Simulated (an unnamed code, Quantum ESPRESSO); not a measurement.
# AlAs (F-43m): third-order response, part 2 of 3

Which lines does AlAs (F-43m) show in Raman and infrared spectra?

Quantum ESPRESSO 8.0 development, patched; DFT LDA, scalar-relativistic, plane waves, PseudoDojo norm-conserving pseudopotentials.

So far. Step 2 (A probe with smearing): A gap of 1.3 eV opens on this mesh, so the crystal is taken as an insulator; the start stands at -1.5 GPa. Step 4 (Self-consistent run for the response): The cell stands at -0.12 GPa, close enough for phonons. The relaxed cell has a = 5.624 Å (conventional setting).

**5. Zone-centre response**

At q = 0 one unit cell holds all displacements; symmetry groups them into irreducible representations that are solved one by one. The response to a field gives ε∞ and the Born charges, which polar modes need. Third-order response adds the Raman tensors.

ph.in

```
phonons
 &inputph
    prefix='x',
    outdir='./tmp',
    fildyn='g.dyn',
    tr2_ph=1.0d-18,
    epsil=.true.,
    lraman=.true.,
    elop=.true.,
 /
0.000000000000 0.000000000000 0.000000000000
```

On the command line:

```console
$ OMP_NUM_THREADS=1 mpirun -n 4 ph.x -nk 4 -in ph.in > ph.out
```

Output:

```text
[banners, grids, parts of the stress and lines that vanish by symmetry left out]
[banner, memory and clock lines left out]
Program PHONON v.8.0dev

     Dynamical matrices for q-points given in input
     (   1q-points):
       N         xq(1)         xq(2)         xq(3)
       1   0.000000000   0.000000000   0.000000000

     ./tmp/x.save/

     IMPORTANT: XC functional enforced from input :
     Exchange-correlation= PW
                           (   1   4   0   0   0   0   0)
     Any further DFT definition will be discarded
     Please, verify this is what you really want

     G-vector sticks info

     Reading collected, re-writing distributed wavefunctions in ./tmp/

     Number and degeneracy of irreps per q-point
       N         xq(1)         xq(2)         xq(3)   N irreps
       1   0.000000000   0.000000000   0.000000000       2
        3   3

     Calculation of q =    0.0000000   0.0000000   0.0000000

     phonons

     bravais-lattice index     =            2
     lattice parameter (alat)  =      10.6280  a.u.
     unit-cell volume          =     300.1220 (a.u.)^3
     number of atoms/cell      =            2
     number of atomic types    =            2
     kinetic-energy cut-off    =      80.0000  Ry
     charge density cut-off    =     320.0000  Ry
     convergence threshold     =      1.0E-18
     beta                      =       0.7000
     number of iterations used =            4
     Exchange-correlation= PW
                           (   1   4   0   0   0   0   0)

     celldm(1)=   10.62803  celldm(2)=    0.00000  celldm(3)=    0.00000
     celldm(4)=    0.00000  celldm(5)=    0.00000  celldm(6)=    0.00000

     crystal axes: (cart. coord. in units of alat)
               a(1) = ( -0.5000  0.0000  0.5000 )
               a(2) = (  0.0000  0.5000  0.5000 )
               a(3) = ( -0.5000  0.5000  0.0000 )

     reciprocal axes: (cart. coord. in units 2 pi/alat)
               b(1) = ( -1.0000 -1.0000  1.0000 )
               b(2) = (  1.0000  1.0000  1.0000 )
               b(3) = ( -1.0000  1.0000 -1.0000 )

     Atoms inside the unit cell:

     Cartesian axes

     site n.  atom      mass           positions (alat units)
        1  Al     26.9815   tau(    1) = (    0.00000    0.00000    0.00000  )
        2  As     74.9216   tau(    2) = (   -0.25000    0.25000    0.25000  )

     Computing dynamical matrix for
                    q = (   0.0000000   0.0000000   0.0000000 )

     25 Sym.Ops. (with q -> -q+G )

     G cutoff =  915.5781  (  29003 G-vectors)     FFT grid: ( 45, 45, 45)
     number of k points=    72
                       cart. coord. in units 2pi/alat
        k(    1) = (   0.0000000   0.0000000   0.0000000), wk =   0.0011574
        k(    2) = (  -0.0833333   0.0833333  -0.0833333), wk =   0.0092593
        k(    3) = (  -0.1666667   0.1666667  -0.1666667), wk =   0.0092593
        [... further k-points left out ...]

     PseudoPot. # 1 for Al read from file:
     ./pseudo/Al.upf
     Pseudo is Norm-conserving + core correction, Zval =  3.0

     PseudoPot. # 2 for As read from file:
     ./pseudo/As.upf
     Pseudo is Norm-conserving + core correction, Zval = 15.0

     Mode symmetry, T_d (-43m)  point group:

     Electric field:
     Dielectric constant
     Born effective charges as d Force / d E
     Raman tensor
     Electro-optic tensor

     Atomic displacements:
     There are    2 irreducible representations

     Representation     1      3 modes -  To be done

     Representation     2      3 modes -  To be done

     Alpha used in Ewald sum =   2.8000

     Electric Fields Calculation

     The passes end when |ddv_scf|^2 is under  6.1E-20 (on this mesh; tr2_ph alone asks  1.0E-18)

      iter #   1   av.it.:   7.6
      thresh= 1.000E-02 alpha_mix =  0.700 |ddv_scf|^2 =  1.022E-07

      [... iterations left out ...]
      iter #   8   av.it.:  15.5
      thresh= 1.346E-10 alpha_mix =  0.700 |ddv_scf|^2 =  2.196E-20

     End of electric fields calculation

          Dielectric constant in cartesian axis

          (       9.449975075       0.000000000       0.000000000 )
          (       0.000000000       9.449975075       0.000000000 )
          (      -0.000000000      -0.000000000       9.449975075 )

          Effective charges (d Force / dE) in cartesian axis without acoustic sum rule applied (asr)

           atom    1  Al    Mean Z*:        2.13025
      Ex  (        2.13025        0.00000        0.00000 )
      Ey  (        0.00000        2.13025        0.00000 )
      Ez  (        0.00000        0.00000        2.13025 )
           atom    2  As    Mean Z*:       -2.13676
      Ex  (       -2.13676       -0.00000        0.00000 )
      Ey  (       -0.00000       -2.13676        0.00000 )
      Ez  (        0.00000        0.00000       -2.13676 )

          Effective charges Sum: Mean:       -0.00651
             -0.00651       -0.00000        0.00000
             -0.00000       -0.00651        0.00000
              0.00000        0.00000       -0.00651

          Effective charges (d Force / dE) in cartesian axis with asr applied:
           atom    1  Al    Mean Z*:        2.13350
      E*x (        2.13350        0.00000        0.00000 )
      E*y (        0.00000        2.13350       -0.00000 )
      E*z (        0.00000        0.00000        2.13350 )
           atom    2  As    Mean Z*:       -2.13350
      E*x (       -2.13350       -0.00000        0.00000 )
      E*y (       -0.00000       -2.13350        0.00000 )
      E*z (       -0.00000       -0.00000       -2.13350 )

     Calling punch_plot_e
     Writing on file  drho

     Computing Pc [DH,Drho] |psi>

     Derivative coefficient:  0.001000    Threshold: 1.00E-12
     Message from routine dhdrhopsi:
     some bands at k + dk did not converge to eth_ns: the Raman tensors may be inaccurate, compare with a run at another eth_ns or dek
     Non-scf  u_k: avg # of iterations = 13.7
     Non-scf Du_k: avg # of iterations = 33.7

          Dielectric constant from finite-differences

          (       9.450214609      -0.000000000       0.000000000 )
          (      -0.000000000       9.450214609       0.000000000 )
          (       0.000000000       0.000000000       9.450214609 )

              Electro-optic tensor is defined as
            the derivative of the dielectric tensor
              with respect to one electric field
                 units are Rydberg a.u.

            to obtain the static chi^2 multiply by 1/2

            to convert to pm/Volt multiply per 2.7502

          Electro-optic tensor in cartesian axis:

          (       0.000000000       0.000000000       0.000000000 )
          (       0.000000000       0.000000000     -52.821263231 )
          (       0.000000000     -52.821263231       0.000000000 )

          (       0.000000000       0.000000000     -52.821263231 )
          (      -0.000000000       0.000000000      -0.000000000 )
          (     -52.821263231      -0.000000000      -0.000000000 )

          (      -0.000000000     -52.821263231       0.000000000 )
          (     -52.821263231       0.000000000      -0.000000000 )
          (       0.000000000      -0.000000000       0.000000000 )

          Electro-optic tensor: contribution #   1

          (       0.000000000      -0.000000000      -0.000000000 )
          (      -0.000000000      -0.000000000     -52.628618872 )
          (      -0.000000000     -52.628618872      -0.000000000 )

          (      -0.000000000      -0.000000000     -52.628618872 )
          (      -0.000000000      -0.000000000       0.000000000 )
          (     -52.628618872       0.000000000      -0.000000000 )

          (       0.000000000     -52.628618872      -0.000000000 )
          (     -52.628618872      -0.000000000      -0.000000000 )
          (      -0.000000000       0.000000000       0.000000000 )

          Electro-optic tensor: contribution #   2

          (      -0.000000000      -0.000000000       0.000000000 )
          (       0.000000000      -0.000000000      -0.192644359 )
          (      -0.000000000      -0.192644359       0.000000000 )

          (      -0.000000000       0.000000000      -0.192644359 )
          (       0.000000000       0.000000000      -0.000000000 )
          (      -0.192644359      -0.000000000      -0.000000000 )

          (      -0.000000000      -0.192644359       0.000000000 )
          (      -0.192644359      -0.000000000       0.000000000 )
          (      -0.000000000       0.000000000       0.000000000 )

     Computing Second order response

      iter #   1   av.it.:  11.9
      thresh= 1.000E-02 alpha_mix =  0.700 |ddv_scf|^2 =  1.304E-06

      [... iterations left out ...]
      iter #  10   av.it.:  16.8
      thresh= 7.827E-11 alpha_mix =  0.700 |ddv_scf|^2 =  1.105E-20

          Raman tensor (au^-1) in cartesian axis

           atom      1
          (       0.000000000      -0.000000000       0.000000000 )
          (       0.000000000      -0.000000000       1.212247234 )
          (       0.000000000       1.212247234      -0.000000000 )

          (      -0.000000000      -0.000000000       1.212247234 )
          (      -0.000000000      -0.000000000       0.000000000 )
          (       1.212247234       0.000000000      -0.000000000 )

          (       0.000000000       1.212247234       0.000000000 )
          (       1.212247234       0.000000000      -0.000000000 )
          (       0.000000000       0.000000000      -0.000000000 )

           atom      2
          (       0.000000000       0.000000000      -0.000000000 )
          (       0.000000000       0.000000000      -1.212409456 )
          (      -0.000000000      -1.212409456      -0.000000000 )

          (      -0.000000000      -0.000000000      -1.212409456 )
          (       0.000000000       0.000000000      -0.000000000 )
          (      -1.212409456      -0.000000000      -0.000000000 )

          (       0.000000000      -1.212409456       0.000000000 )
          (      -1.212409456       0.000000000      -0.000000000 )
          (       0.000000000      -0.000000000      -0.000000000 )

     Raman tensor (A^2)

     atom #    1    pol.  1
      0.372800259834E-14     -0.154688904495E-16      0.757975632027E-15
      0.258330470507E-14     -0.109829122192E-14      0.810739575376E+01
      0.112922900282E-14      0.810739575376E+01     -0.184079796349E-14
     atom #    1    pol.  2
     -0.224298911518E-14     -0.221205133428E-14      0.810739575376E+01
     -0.221205133428E-14     -0.372800259834E-14      0.757975632027E-15
[...]
atom #    1    pol.  3
[...]
atom #    2    pol.  1
[...]
atom #    2    pol.  2
[...]
atom #    2    pol.  3
[...]
0.179439129214E-14     -0.309377808990E-15     -0.266064915732E-14

     Representation #   1 modes #   1   2   3

     Self-consistent Calculation

     The passes end when |ddv_scf|^2 is under  6.1E-20 (on this mesh; tr2_ph alone asks  1.0E-18)

      iter #   1   av.it.:  11.0
      thresh= 1.000E-02 alpha_mix =  0.700 |ddv_scf|^2 =  4.338E-06

      [... iterations left out ...]
      iter #   9   av.it.:  15.2
      thresh= 9.894E-11 alpha_mix =  0.700 |ddv_scf|^2 =  1.645E-20

     End of self-consistent calculation

     Convergence has been achieved

     Representation #   2 modes #   4   5   6

     Self-consistent Calculation

     The passes end when |ddv_scf|^2 is under  6.1E-20 (on this mesh; tr2_ph alone asks  1.0E-18)

      iter #   1   av.it.:   5.1
      thresh= 1.000E-02 alpha_mix =  0.700 |ddv_scf|^2 =  1.697E-09

      [... iterations left out ...]
      iter #   8   av.it.:  15.0
      thresh= 7.709E-11 alpha_mix =  0.700 |ddv_scf|^2 =  5.748E-21

     End of self-consistent calculation

     Convergence has been achieved

     Number of q in the star =    1
     List of q in the star:
          1   0.000000000   0.000000000   0.000000000

          Dielectric constant in cartesian axis

          (       9.449975075       0.000000000       0.000000000 )
          (       0.000000000       9.449975075       0.000000000 )
          (      -0.000000000      -0.000000000       9.449975075 )

          Effective charges (d Force / dE) in cartesian axis without acoustic sum rule applied (asr)

           atom    1  Al    Mean Z*:        2.13025
      Ex  (        2.13025        0.00000        0.00000 )
      Ey  (        0.00000        2.13025        0.00000 )
      Ez  (        0.00000        0.00000        2.13025 )
           atom    2  As    Mean Z*:       -2.13676
      Ex  (       -2.13676       -0.00000        0.00000 )
      Ey  (       -0.00000       -2.13676        0.00000 )
      Ez  (        0.00000        0.00000       -2.13676 )

          Effective charges Sum: Mean:       -0.00651
             -0.00651       -0.00000        0.00000
             -0.00000       -0.00651        0.00000
              0.00000        0.00000       -0.00651

          Effective charges (d Force / dE) in cartesian axis with asr applied:
           atom    1  Al    Mean Z*:        2.13350
      E*x (        2.13350        0.00000        0.00000 )
      E*y (        0.00000        2.13350       -0.00000 )
      E*z (        0.00000        0.00000        2.13350 )
           atom    2  As    Mean Z*:       -2.13350
      E*x (       -2.13350       -0.00000        0.00000 )
      E*y (       -0.00000       -2.13350        0.00000 )
      E*z (       -0.00000       -0.00000       -2.13350 )

     Diagonalizing the dynamical matrix

     q = (    0.000000000   0.000000000   0.000000000 )

 **************************************************************************
     freq (    1) =       0.070144 [THz] =       2.339742 [cm-1]
     freq (    2) =       0.070144 [THz] =       2.339742 [cm-1]
     freq (    3) =       0.070144 [THz] =       2.339742 [cm-1]
     freq (    4) =      10.759816 [THz] =     358.908831 [cm-1]
     freq (    5) =      10.759816 [THz] =     358.908831 [cm-1]
     freq (    6) =      10.759816 [THz] =     358.908831 [cm-1]
 **************************************************************************

     Mode symmetry, T_d (-43m)  point group:

     freq (   1-   3) =          2.3  [cm-1]   --> T_2  G_15 P_4   I+R
     freq (   4-   6) =        358.9  [cm-1]   --> T_2  G_15 P_4   I+R
```

This step gave:

```yaml
miss_of_the_charge_sum_rule: 0.006510 e
largest_acoustic_frequency_at_the_zone_centre_before_the_sum_rule: 2.34 cm⁻¹
highest_optical_zone_centre_mode_no_lo_to_term: 358.9 cm⁻¹
lowest_optical_zone_centre_mode: 358.9 cm⁻¹
mean_high_frequency_dielectric_constant: 9.45
largest_born_charge_in_size_third_of_the_trace: 2.137 e
```

Born charge (rows field, columns displacement), before the sum rule (e), principal values of the symmetric part by kind of site:

```csv
atom,atoms with these values,low,middle,high,mean
Al1,1,2.13,2.13,2.13,2.13
As2,1,-2.14,-2.14,-2.14,-2.14
```

In full for Al1:

```
2.13 0.00 0.00
0.00 2.13 0.00
0.00 0.00 2.13
```

High-frequency dielectric tensor:

```
9.45 0.00 0.00
0.00 9.45 0.00
0.00 0.00 9.45
```

The acoustic modes at Γ come out as far as 2.3 cm⁻¹ from zero, where they should vanish, a small numerical error; the Born charges miss their sum rule by 0.0065 e, which is good.

**6. Zone-centre analysis**

A rigid shift of the crystal must cost nothing, but grids and finite bases break this; the acoustic sum rule is imposed before the matrix is diagonalised again. With Born charges the intensities follow, and the static dielectric tensor.

dynmat.in

```
 &input
    fildyn='g.dyn',
    asr='simple',
    fileig='dynmat.eig',
    lperm=.true.,
 /
```

On the command line:

```console
$ dynmat.x -in dynmat.in > dynmat.out
```

Output:

```text
[banner, memory and clock lines left out]
Program DYNMAT v.8.0dev

     Reading Dynamical Matrix from file g.dyn
     ...Force constants read
     ...epsilon and Z* read
     ...Raman cross sections read
     A direction for q was not specified:TO-LO splitting will be absent

     Polarizability (A^3 units)
     multiply by 0.262009 for Clausius-Mossotti correction (not under assume_isolated = 'mt')
        29.905202    0.000000   -0.000000
         0.000000   29.905202   -0.000000
         0.000000    0.000000   29.905202

     IR activities are in (D/A)^2/amu units
     Raman activities are in A^4/amu units
     multiply Raman by 0.004713 for Clausius-Mossotti correction (not under assume_isolated = 'mt')

# mode   [cm-1]    [THz]      IR          Raman   depol.fact
    1     -0.00   -0.0000    0.0000         0.0000    0.7500
    2     -0.00   -0.0000    0.0000         0.0000    0.7500
    3      0.00    0.0000    0.0000         0.0000    0.7500
    4    358.91   10.7597    5.2938        69.5868    0.7500
    5    358.91   10.7597    5.2938        69.5868    0.7500
    6    358.91   10.7597    5.2938        69.5868    0.7500

Electronic dielectric permittivity tensor (relative, adimensional)
         9.449975    0.000000   -0.000000
         0.000000    9.449975   -0.000000
         0.000000    0.000000    9.449975

 ... with zone-center polar mode contributions
        11.420853    0.000000   -0.000000
         0.000000   11.420853    0.000000
        -0.000000    0.000000   11.420853
```

Numbers from this step:

```yaml
mean_static_dielectric_constant: 11.42
```

Unit eigenvectors of the mass-weighted matrix after the sum rule; no LO-TO term. The modes at Γ (shares of kinetic energy by element, %):

```csv
mode,frequency (cm⁻¹),symmetry,Al %,As %
1,0.0,acoustic,26,74
2,0.0,acoustic,26,74
3,0.0,acoustic,26,74
4,358.9,T2,74,26
5,358.9,T2,74,26
6,358.9,T2,74,26
```

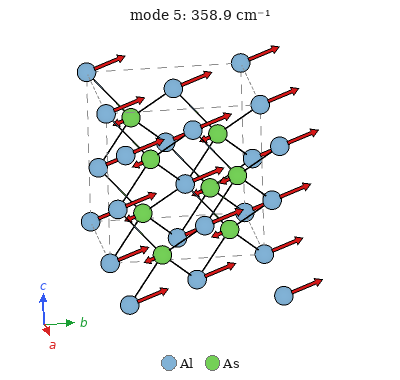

Displacement patterns of mode 5 at Γ; arrows are exaggerated. Bonds to atoms that aren't drawn are left out. 2×1×1 conventional cells are drawn. Some periodic images of atoms are drawn too.

Degenerate modes summed, no LO-TO term. Infrared lines, with heights relative to the strongest:

```csv
position (cm⁻¹),lines merged,label,"IR intensity, relative"
359,3,T2,100
```

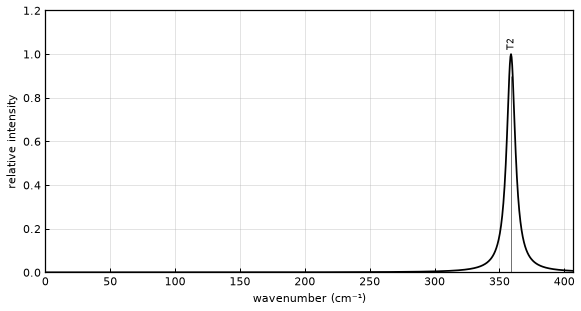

The infrared spectrum, broadened with Lorentzians of width 8 cm⁻¹; bars mark the lines.

Degenerate modes summed. Lines of the Raman spectrum (strongest = 100):

```csv
position (cm⁻¹),lines merged,label,"Raman activity, relative"
359,3,T2,100
```

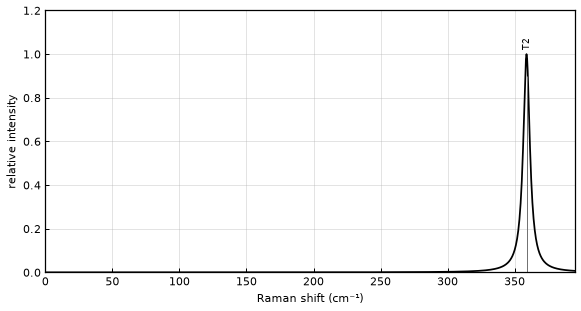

The Raman spectrum, broadened with Lorentzians of width 6 cm⁻¹; bars mark the lines.

Static dielectric tensor (ions relaxed, fixed cell):

```
11.42  0.00  0.00
 0.00 11.42  0.00
 0.00  0.00 11.42
```

The rule moves no optical mode by more than 0.1 cm⁻¹.

**7. Sum rules set otherwise (asr no)**

Without the rule the raw error of the acoustic modes shows.

dynmat.in

```
 &input
    fildyn='g.dyn',
    asr='no',
    fileig='dynmat.eig',
    lperm=.true.,
 /
```

On the command line:

```console
$ dynmat.x -in dynmat.in > dynmat.out
```

Output:

```text
[banner, memory and clock lines left out]
Program DYNMAT v.8.0dev

     Reading Dynamical Matrix from file g.dyn
     ...Force constants read
     ...epsilon and Z* read
     ...Raman cross sections read
     A direction for q was not specified:TO-LO splitting will be absent

     Polarizability (A^3 units)
     multiply by 0.262009 for Clausius-Mossotti correction (not under assume_isolated = 'mt')
        29.905202    0.000000   -0.000000
         0.000000   29.905202   -0.000000
         0.000000    0.000000   29.905202

     IR activities are in (D/A)^2/amu units
     Raman activities are in A^4/amu units
     multiply Raman by 0.004713 for Clausius-Mossotti correction (not under assume_isolated = 'mt')

# mode   [cm-1]    [THz]      IR          Raman   depol.fact
    1      2.34    0.0701    0.0000         0.0000    0.7500
    2      2.34    0.0701    0.0000         0.0000    0.7500
    3      2.34    0.0701    0.0000         0.0000    0.7500
    4    358.91   10.7598    5.2862        69.5868    0.7500
    5    358.91   10.7598    5.2862        69.5868    0.7500
    6    358.91   10.7598    5.2862        69.5868    0.7500

Electronic dielectric permittivity tensor (relative, adimensional)
         9.449975    0.000000   -0.000000
         0.000000    9.449975   -0.000000
         0.000000    0.000000    9.449975

 ... with zone-center polar mode contributions
        11.417993    0.000000    0.000000
         0.000000   11.417993   -0.000000
         0.000000   -0.000000   11.417993
```

Zone-centre frequencies as printed; negative means imaginary. Modes:

```csv
mode,frequency (cm⁻¹)
1,2.34
2,2.34
3,2.34
4,358.9
5,358.9
6,358.9
```

Against the first rule no mode moves by more than 2.4 cm⁻¹.

(Part 2 of 3 ends here.)

[Host names and launcher messages were left out of these logs when they were recorded.]

[Logs are printed without paths, hosts, clocks, repeated set-up lines and the standing remarks that a program may print on its own settings, such as how far it seeks lower states.]

[Hosts, paths, dates, database ids (printed as entryN), source tags and the programs' standing remarks are cut or masked in the printed files.]
